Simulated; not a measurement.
**Single-point calculation of NiSi2**

System: NiSi2 (Fm-3m, 3 atoms in the cell).
Method: DFT LDA, scalar-relativistic, plane waves, PAW, spin-polarised.

The structure derives from an entry of the Crystallography Open Database. Figures and captions count atoms from 1; the log counts them from 0 in places.

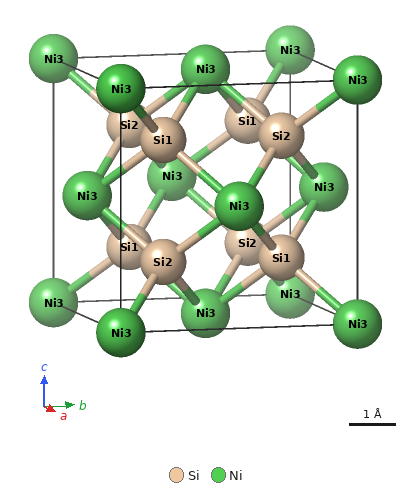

Fig. 1: The structure as given in the input (ball-and-stick view of the cell 4 times as large as that of the calculation, set on its symmetry axes, seen slightly off an axis; atoms are numbered from 1 in the order of the input).

### The input
```yaml
crystal:
  lattice:
    - [0.0, 2.6975011173, 2.6975011173]
    - [2.6975011173, 0.0, 2.6975011173]
    - [2.6975011173, 2.6975011173, 0.0]
  atoms:
    - { symbol: Si, position: [0.25, 0.25, 0.25] }
    - { symbol: Si, position: [0.75, 0.75, 0.75] }
    - { symbol: Ni, position: [0.0, 0.0, 0.0], spin: 0.8 }
basis:
  ecutwfc: 420
  ecutrho_ratio: 4
kpoints:
  mp_grid: { grid: [12, 12, 12] }
hamiltonian:
  xc: lda
scf:
  occupations: { method: gaussian, width: 0.05 }
output:
  forces: true
  stress: true
  eigenvalues: true
  populations: true
magnetization:
  spin_polarized: true
```

Command:
```bash
dft run input.yaml --threads 4 --pin off --max-ram 9216MiB --backend cpu --events-out ev --progress --plain --runs-dir out
```

### Output
```
Engine: dft, aarch64-unknown-linux-gnu
Pseudopotentials: kind: paw
Pseudopotential: Si, paw, valence charge 4, recommended cutoff 420 eV (normal), Si.paw
Pseudopotential: Ni, paw, valence charge 18, recommended cutoff 420 eV (normal), Ni.paw
Functional definition: SPW92
  exchange = slater_x
  correlation = pw_c
Crystal: 3 atoms, lattice volume = 39.257 Å³
Basis set: ecut = 420 eV, 749 PW (Γ)
Bands: 18, of which v1, the nominal top of the filled ones, is band 13 counted from 1 (12 counted from 0)
Symmetry: 48 space group operations
Space group: Fm-3m (ITA 225), of the structure as read, at distance tolerance 3.4e-5 Å
Magnetic group: BNS 225.116 (UNI 1618), of the structure as read, at distance tolerance 3.4e-5 Å
k-points: 72 of 1728
Non-local potential: Si, projectors of the file, l = 0: 2, l = 1: 2, l = 2: 2
Non-local potential: Ni, projectors of the file, l = 0: 3, l = 1: 2, l = 2: 3, l = 3: 1
PAW form: soft (Blöchl's): semilocal exchange-correlation on the pseudo side does not see the compensation charge
PAW frozen core: Si, regenerated for the run's functional, and the local potential with it (the file was generated under x = pbe(κ = 0.804, μ = 0.2195149727645171), c = pbe(β = 0.06672455060314922))
PAW frozen core: Ni, regenerated for the run's functional, and the local potential with it (the file was generated under x = pbe(κ = 0.804, μ = 0.2195149727645171), c = pbe(β = 0.06672455060314922))
PAW one-centre angular grid: Si, 110 points (default); XC on 64 Gauss nodes
PAW one-centre angular grid: Ni, 590 points (default); XC on 64 Gauss nodes
Initial density: superposition of atomic densities (chi_scale 0.1, normalization cell)
Starting moments: Σ|m| = 0.8 μB on 1 of 3 sites
Initial wavefunctions: pseudopotential atomic-orbital guess
Functional: x = slater, c = lda
SCF iter   1: F=—  HF=-6991.219333 eV  |F-HF|=—  |Δ(HF+E_count)|=         —  Δρ=9.07e-2 (↑9.07e-2 ↓3.49e-2)  dr2=1.73e0  dr2_m=1.03e0  M=0.056 μB ∫|m|=0.101 μB  β_m=0.30  ethr=3.10e-3  ⟨swp⟩=5.8  Hψ=12804  notcnv=0
Mixer restart at iter 1: flushing history
preconditioner: auto → Kerker (q_TF=auto, 2.547 Å⁻¹)  [metal: Δε(μ)=0.025 eV  Ē_g=8.792 eV  σ=0.050 eV  W_gap=0.26  n_scr=14 (ndim 8)  ℏωp=25.1 eV  f_vac=0.000  D(μ)=0.71/eV (n_scr^D=0)]
spin=Collinear: Kerker preconditioning applied to the charge; magnetization (m = ρ↑ − ρ↓) channel mixes plain (no charge-response kernel on spin).
SCF iter   2: F=—  HF=-6990.596894 eV  |F-HF|=—  |Δ(HF+E_count)|=   6.22e-1  Δρ=6.12e-2 (↑2.92e-2 ↓6.12e-2)  dr2=1.33e0  dr2_m=5.94e-1  M=0.027 μB ∫|m|=0.059 μB  β_m=0.39  ethr=3.10e-3  ⟨swp⟩=2.0  Hψ=5294  notcnv=0  defer=110
SCF iter   3: F=—  HF=-6991.533165 eV  |F-HF|=—  |Δ(HF+E_count)|=   9.36e-1  Δρ=3.29e-2 (↑2.63e-2 ↓3.29e-2)  dr2=5.72e-1  dr2_m=2.41e-1  M=0.021 μB ∫|m|=0.045 μB  β_m=0.56  ethr=3.10e-3  ⟨swp⟩=2.4  Hψ=4130  notcnv=0  defer=109
SCF iter   4: F=—  HF=-6992.107285 eV  |F-HF|=—  |Δ(HF+E_count)|=   5.74e-1  Δρ=1.73e-2 (↑1.02e-2 ↓1.73e-2)  dr2=3.68e-1  dr2_m=5.33e-3  M=0.004 μB ∫|m|=0.012 μB  β_m=0.68  ethr=2.20e-3  ⟨swp⟩=2.3  Hψ=4652  notcnv=0  defer=122
SCF iter   5: F=—  HF=-6992.053873 eV  |F-HF|=—  |Δ(HF+E_count)|=   5.34e-2  Δρ=7.08e-3 (↑7.08e-3 ↓6.99e-3)  dr2=4.24e-2  dr2_m=4.32e-6  M=0.000 μB ∫|m|=0.002 μB  β_m=0.84  ethr=1.42e-3  ⟨swp⟩=2.5  Hψ=4163  notcnv=0  defer=122
SCF iter   6: F=—  HF=-6992.063969 eV  |F-HF|=—  |Δ(HF+E_count)|=   1.01e-2  Δρ=3.36e-3 (↑1.86e-3 ↓3.36e-3)  dr2=8.01e-3  dr2_m=2.26e-4  M=-0.002 μB ∫|m|=0.003 μB  β_m=0.92  ethr=1.63e-4  ⟨swp⟩=2.9  Hψ=5078  notcnv=0  defer=120
SCF iter   7: F=—  HF=-6992.065259 eV  |F-HF|=—  |Δ(HF+E_count)|=   1.29e-3  Δρ=7.31e-4 (↑7.31e-4 ↓3.64e-4)  dr2=3.71e-4  dr2_m=1.48e-5  M=-0.000 μB ∫|m|=0.001 μB  β_m=0.96  ethr=3.08e-5  ⟨swp⟩=2.0  Hψ=4022  notcnv=0  defer=120
SCF iter   8: F=—  HF=-6992.065252 eV  |F-HF|=—  |Δ(HF+E_count)|=   6.91e-6  Δρ=1.85e-4 (↑1.84e-4 ↓1.85e-4)  dr2=4.22e-5  dr2_m=3.36e-9  M=-0.000 μB ∫|m|=0.000 μB  β_m=0.98  ethr=1.43e-6  ⟨swp⟩=1.2  Hψ=2766  notcnv=0  defer=120
SCF iter   9: F=—  HF=-6992.065249 eV  |F-HF|=—  |Δ(HF+E_count)|=   3.74e-6  Δρ=2.25e-5 (↑2.25e-5 ↓8.79e-6)  dr2=2.79e-7  dr2_m=2.11e-8  M=0.000 μB ∫|m|=0.000 μB  β_m=0.99  ethr=1.62e-7  ⟨swp⟩=2.2  Hψ=3177  notcnv=0  defer=120
SCF iter  10: F=—  HF=-6992.065249 eV  |F-HF|=—  |Δ(HF+E_count)|=   4.68e-8  Δρ=6.03e-6 (↑6.03e-6 ↓4.40e-6)  dr2=3.18e-8  dr2_m=2.66e-10  M=0.000 μB ∫|m|=0.000 μB  β_m=1.00  ethr=1.07e-9  ⟨swp⟩=2.1  Hψ=3709  notcnv=0  defer=120
SCF iter  11: F=—  HF=-6992.065249 eV  |F-HF|=—  |Δ(HF+E_count)|=   4.56e-9  Δρ=1.49e-6 (↑1.39e-6 ↓1.49e-6)  dr2=2.43e-9  dr2_m=1.10e-12  M=0.000 μB ∫|m|=0.000 μB  β_m=0.86  ethr=1.22e-10  ⟨swp⟩=2.3  Hψ=3579  notcnv=0  defer=120
SCF iter  12: F=-6992.065249 eV  HF=-6992.065249 eV  |F-HF|=3.96e-10  |Δ(HF+E_count)|=  8.00e-11  Δρ=5.90e-7 (↑5.88e-7 ↓5.90e-7)  dr2=4.16e-10  dr2_m=1.82e-14  M=0.000 μB ∫|m|=0.000 μB  ethr=9.35e-12  ⟨swp⟩=5.6  Hψ=9120  notcnv=0
SCF 1 converged in 12 iterations: F = -6992.065249 eV  dr2 = 4.16e-10
  greatest PAW one-centre occupation: 1.001 electrons in one spin orbital (limit 2), on the Ni atom at site 2 (counted from 0), in its partial waves of l = 1
```

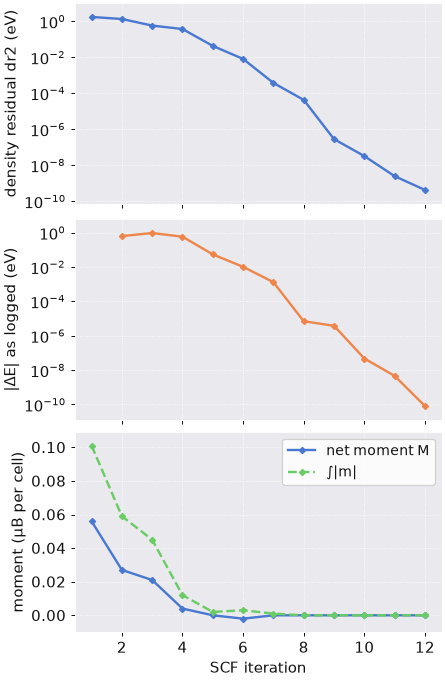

Fig. 2: Convergence of the self-consistent field: density residual dr2, size of the energy change and magnetic moment against the SCF iteration. The residual falls at every step. The net moment stays at 0.0 μB per cell, and ∫|m| falls to zero.

```
WARN: the starting moments were not kept: the SCF closed with an absolute magnetisation of 9.5e-8 μB, where they sum to 0.8 μB in size (1 site). That is at most 0.1 of that sum. Measured as dr2_m measures the in/out step, that magnetisation stands 3.0e-15 eV from none, at or under the dr2_threshold of 1.0e-7 eV: it is no larger than a step whose dr2_m would equal this threshold. The system may hold no moment; this SCF shows only that its start led to no more than that. To try another start: raise the starting moments (crystal.atoms[].spin, magnetization.per_species, magnetization.initial_magnetization, or on a non-collinear deck that types none of these the spinor_matrix: blocks that start its atoms; where the total moment is fixed, keep their sum and leave initial_magnetization as it is; typed ones take the place of any that the run laid by itself, positive ones on a crystal's lanthanoids without a Hubbard term where scf.initial_density.shell_occupations: [] is typed) or, if the notice of its spin-set hold's release reads "site moments contracting" or "site moments show no strong build", lengthen the hold (scf.mixing.spin_hold: { on: { confirm: 4 } }). Each may lead to a state that holds a moment. A second SCF, from the converged charge density, with the starting moments and any scf.initial_density.shell_occupations laid on it anew, would have followed, and was not run: the deck does not ask for one (magnetization.retry_lost_moments is false, the default). To let it run, set magnetization.retry_lost_moments: true and run the deck again, where that key's refused combinations let it; where memory then withholds it, that run's warning says so.
SCF converged after 12 iterations
Magnetization: 0.0000 μB (13.0000 up, 13.0000 down)
Absolute magnetization: 0.0000 μB (∫|ρ↑−ρ↓|, with the PAW one-centre terms)
Spin contamination: 0.0000 ħ² per cell (⟨S²⟩ above its minimum at these occupations)
Per-site moments (μB) at R_I (Å): [(8.026633736732547e-9, 0.9636431039064666), (8.026633731656793e-9, 0.9636431039064666), (1.2661433456986235e-8, 0.9636431039064666)]
Free energy (F): -6992.065249 eV
Harris-Foulkes:  -6992.065249 eV  (|F-HF|=3.96e-10)
Internal energy: -6992.063794 eV  (E = F + TS)
E sigma→0 (E₀):  -6992.064521 eV
Entropy (-TS):   -0.001454 eV (-0.485 meV/atom)
Fermi energy:    13.097786 eV
--- Per-component energies (eV) ---
  E_band       = -345.343093
  E_kinetic    = 372.250419
  E_local      = -4905.410671  (includes V_loc(G=0)·N_el)
  E_nonlocal   = 685.238290
  E_hartree    = 2118.911708
  E_xc         = -198.838905
  E_vxc        = -209.948658  (∫ρ·V_xc dr)
  E_paw        = -2531.815923  (= ΣΔE_a)
  E_vpaw       = -525.294426  (= ΣTr[D̂ρ^β])
  E_aug_tail   = 0.000406  (compensation charges beyond the density's cutoff)
  E_ewald      = -2533.001899
  E_core_change = 0.602782  (= ΣΔE_core)
  E_smearing   = -0.001454  (= −TS)
  E_closure    = 0.000000  (closes the sum)
  Σ components = -6992.065249   (vs F -6992.065249, Δ=0.00e0)
--- Forces (eV/Å), atoms counted from 1 ---
  atom   1  Si     0.00000000     0.00000000     0.00000000
  atom   2  Si    -0.00000000    -0.00000000     0.00000000
  atom   3  Ni    -0.00000000     0.00000000    -0.00000000
  max |Σ_I F_I| component: 7.40e-17 eV/Å
--- Stress (GPa, compression-positive) ---
       -4.105911       0.000000       0.000000
        0.000000      -4.105911       0.000000
        0.000000       0.000000      -4.105911
  P = ⅓ Tr σ = -4.1059 GPa (-41.059 kbar)
--- Band table (eV; the first three rows and the last of 144) ---
  k-point 0 ↑: bands = ["-90.7190", "-51.5503", "-51.5503", "-51.5503", "-0.7668", "7.8488", "7.8488", "7.8488", "9.5645", "9.5645", "12.7623", "14.8541", "14.8541", "14.8541", "15.3784", "15.3784", "15.3784", "17.8149"]
  k-point 1 ↑: bands = ["-90.7190", "-51.5504", "-51.5503", "-51.5503", "-0.6634", "7.6415", "7.8819", "7.8819", "9.5450", "9.5450", "12.6268", "13.8407", "14.3287", "14.3287", "15.9050", "15.9050", "16.6128", "17.4584"]
  k-point 2 ↑: bands = ["-90.7190", "-51.5506", "-51.5504", "-51.5504", "-0.3550", "7.0602", "7.9724", "7.9724", "9.5029", "9.5029", "11.6654", "13.6525", "13.6525", "13.7718", "16.0543", "16.0543", "17.0414", "17.5598"]
  k-point 71 ↓: bands = ["-90.7190", "-51.5510", "-51.5510", "-51.5507", "4.1802", "4.1802", "6.0133", "6.3575", "9.3321", "9.3321", "9.4440", "9.9020", "10.6665", "15.3470", "15.3470", "17.7468", "18.3597", "21.4691"]
--- Löwdin populations: 3 sites ---
  site symbol       q [e]    m [muB]
     0     Si      4.0681     0.0000
     1     Si      4.0681     0.0000
     2     Ni     17.4999     0.0000
  spilling = 0.013994 (of n_electrons = 26.000000)
```

### File populations.tsv
```
# site	symbol	l	j	q_up	q_dn
# orbitals = lowdin
# n_electrons = 26.000000
# spilling = 0.013994
0	Si	0_3S	-	0.649855	0.649855
0	Si	1_3P	-	1.384215	1.384215
1	Si	0_3S	-	0.649855	0.649855
1	Si	1_3P	-	1.384215	1.384215
2	Ni	0_3S	-	0.991990	0.991990
2	Ni	0_4S	-	0.292578	0.292578
2	Ni	1_3P	-	2.997440	2.997440
2	Ni	2_3D	-	4.467936	4.467936
```

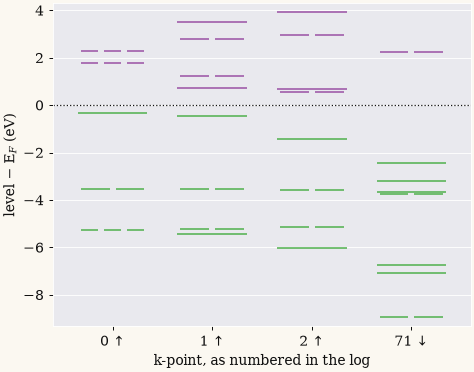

Fig. 3: Kohn–Sham levels near the Fermi level (dotted) at the few k-points that the log prints; levels within 0.02 eV of each other stand side by side. The system is metallic on the full mesh.

### Key numbers

- outcome: converged
- space group (tolerance 0.01 Å): Fm-3m (225)
- electrons treated: 26
- free energy: −6992.0652 eV
- Fermi energy: 13.098 eV
- gap on the k-point mesh: none (metallic)
- net moment of the cell: 0.00 μB
- integrated absolute moment: 0.00 μB
- pressure: −4.11 GPa
- largest force (length of the vector): under 0.001 eV/Å
- hardware: 4 threads of Arm Neoverse V1, 112 GiB of memory available, shared host
- wall time: 2.9 s (CPU time 10 s)
- peak memory: 0.39 GiB

The program warns: some starting moments were not kept.
